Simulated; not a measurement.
# A sum rule for CaSe

CaSe in the cubic space group Fm3̄m; a = 5.912 Å. The response was computed with PBE, from independent transitions between the bands, on a mesh of 6 × 6 × 6 k-points, with Gaussian lines of 0.25 eV full width.

All transitions between bands add to the electrons' share of the dielectric constant, ε∞, each weighted by the inverse of its energy.

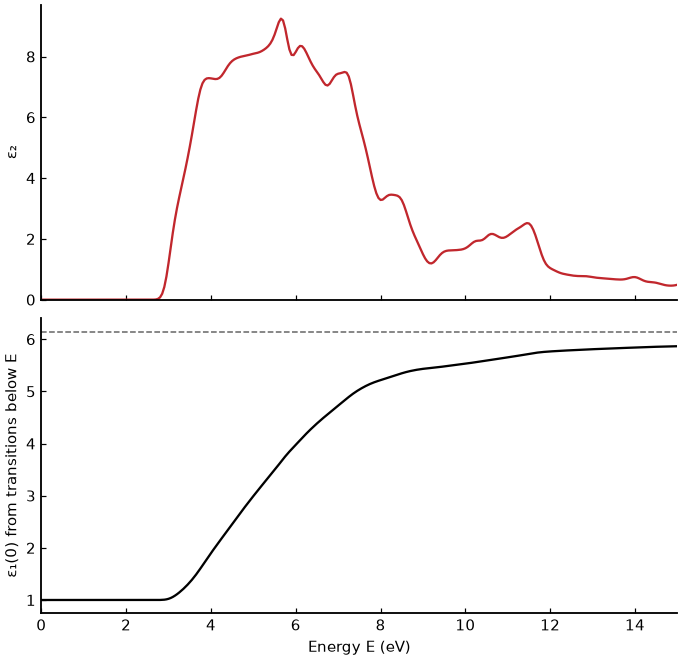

The lower curve adds up the transitions by ε₁(0) = 1 + (2/π) ∫ ε₂(E)/E dE, from zero to the energy on the axis. The dashed line marks where the run's own curve of ε₁ starts, 6.14. Half of what exceeds 1 is reached at 5.6 eV; transitions above 8 eV add 0.93. The integral ends at 5.87, so a small part comes from transitions beyond the plot. Weighted with E instead of 1/E, the same integral counts electrons: up to 15 eV it comes to 7.2 electrons for each CaSe.

Local fields, left out here, as a rule lower ε∞. The attraction between electron and hole is left out; it would move strength to lower energies. Since PBE tends to underestimate gaps, a measured ε∞ is probably lower.

Measured cost: 2.6 s on 4 threads of Intel Xeon Platinum 8559C (Emerald Rapids), shared host (SCF and optical response, PBE, CaSe, 2 atoms, k-mesh 7×7×7, cutoff 420 eV, dense mesh 6×6×6).
